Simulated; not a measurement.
## Run report: AuSi₇ (charge +1), single-point calculation

The run: single-point calculation of AuSi₇, charge +1. Method and program: RKS B2GP-PLYP/def2-mTZVPP.

The geometry comes from this level: PBE0-D4/def2-SVP.

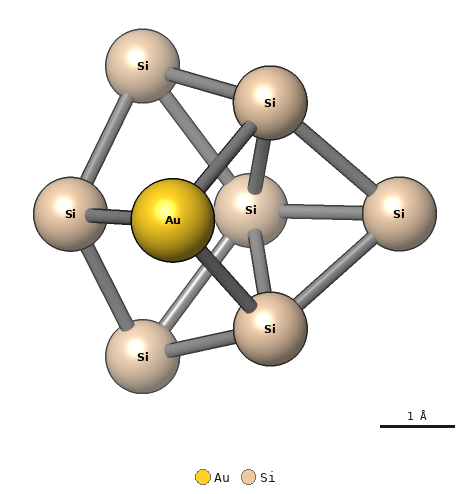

*The structure as given in the input (ball-and-stick view, seen at a tilt). Sticks mark near contacts.*

The input:
```yaml
crystal:
  periodic: [false, false, false]
  atoms:
    - {symbol: Au, position_ang: [1.802599, 0.429448, -1.170440]}
    - {symbol: Si, position_ang: [-1.623005, 1.676592, -0.581610]}
    - {symbol: Si, position_ang: [-1.099738, -0.265211, 0.859339]}
    - {symbol: Si, position_ang: [1.112396, -1.338912, 0.487036]}
    - {symbol: Si, position_ang: [0.683204, 0.073071, 2.397857]}
    - {symbol: Si, position_ang: [-0.784047, -2.160584, -0.703470]}
    - {symbol: Si, position_ang: [-0.549491, -0.061531, -1.872150]}
    - {symbol: Si, position_ang: [0.458092, 1.647128, 0.583417]}
basis:
  gaussian: {orbitals: def2-mTZVPP, nuclear_model: gaussian}
total_charge: 1
hamiltonian: {xc: {name: B2GP-PLYP}}
```

Machine: 6 threads of Intel Xeon @ 2.70GHz, 180 GiB of memory available, shared host.

Launched with:
```bash
dft run in.yaml --threads 6 --pin off --events-out ev --progress --plain --max-ram 7833MiB
```

Log:
```
Functional definition: B2GP-PLYP
  name "B2GP-PLYP"
  cite "Karton, Tarnopolsky, Lamère, Schatz & Martin, J. Phys. Chem. A 112, 12868 (2008) doi:10.1021/jp801805p"
  cite "Becke, Phys. Rev. A 38, 3098 (1988) doi:10.1103/PhysRevA.38.3098"
  cite "Lee, Yang & Parr, Phys. Rev. B 37, 785 (1988) doi:10.1103/PhysRevB.37.785"
  parameter a = 0.65
  parameter c = 0.36
  exchange = (1 - a)*b88_x + a*exact_x
  correlation = (1 - c)*lyp_c + c*(mp2_os + mp2_ss)
2165 factors; integrals over basis functions are off by at most 1.3e-4 eV
mean field evaluation 1: about -58771.5180 eV, gradient 4.8e1 eV
mean field evaluation 2: about -58771.5565 eV, gradient 4.8e1 eV
mean field evaluation 4: about -58777.6908 eV, gradient 8.9e0 eV
mean field evaluation 8: about -58777.9797 eV, gradient 5.5e-1 eV
mean field evaluation 16: about -58777.9818 eV, gradient 3.8e-3 eV
mean field -58777.98183480 eV, -2160.0509912819 hartree, gradient 4.4e-6 eV, S^2 0.000000; 0 other end points of the search recorded, 0 dependent functions left out
35 core orbitals not correlated, not the lowest: weight in the atoms' cores, before any rotation towards them, 1.000 or more for the frozen orbitals, at most 0.000 for the correlated occupied ones
reference -58777.98196174 eV, -2160.0509959470 hartree; 23, 23 occupied and 167, 167 virtual orbitals, 2165 factors
second order -32.22733359 eV of doubles, -0.00000000 eV of singles
Total energy: -58789.58380184 eV, -2160.4773557064 hartree
```

Summary:

| quantity | value |
| --- | --- |
| outcome | converged |
| total energy | −58789.5838 eV |
| mean-field energy | −58777.9820 eV |
| SCF solution under orbital rotations | stable |
| wall time | 13 s (CPU time 66 s) |
| peak memory | 1 GiB |
